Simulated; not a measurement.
# Structure of CoRh₂O₄

CoRh₂O₄, cubic, space group Fd3̄m (No. 227); a = 8.383 Å. The picture shows the structure after relaxing cell and atoms with PBEsol with D3(BJ) dispersion.

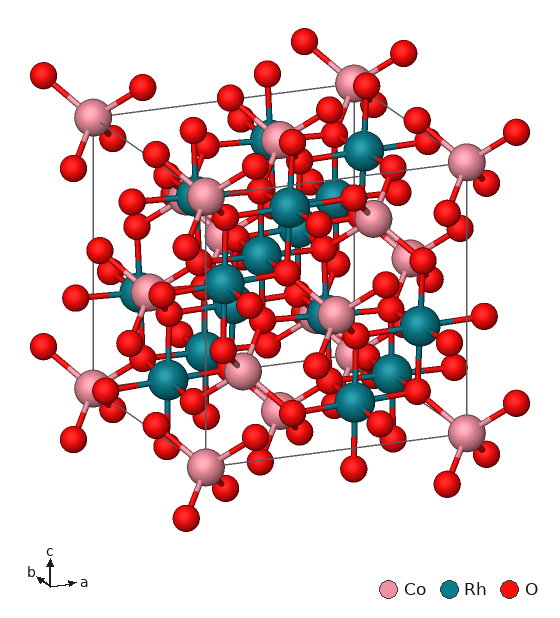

Thin lines mark the conventional cell. Atoms beyond the cell are drawn where they complete the neighbours of those inside.

**By how many O atoms is Co surrounded, and in which shape?** Four O, at the corners of a regular tetrahedron, 1.93 Å away.

**By how many O atoms is Rh surrounded, and in which shape?** Six O, at the corners of an octahedron, 2.03 Å away.

**And seen from O: to which atoms is it bound?** To one Co and three Rh.

Run time: 59 s on 4 threads of Intel Xeon 6975P-C (Granite Rapids), shared host (cell relaxation, PBEsol+D3(BJ), spin-polarised, CoRh2O4, 14 atoms, k-mesh 6×6×6, cutoff 420 eV).
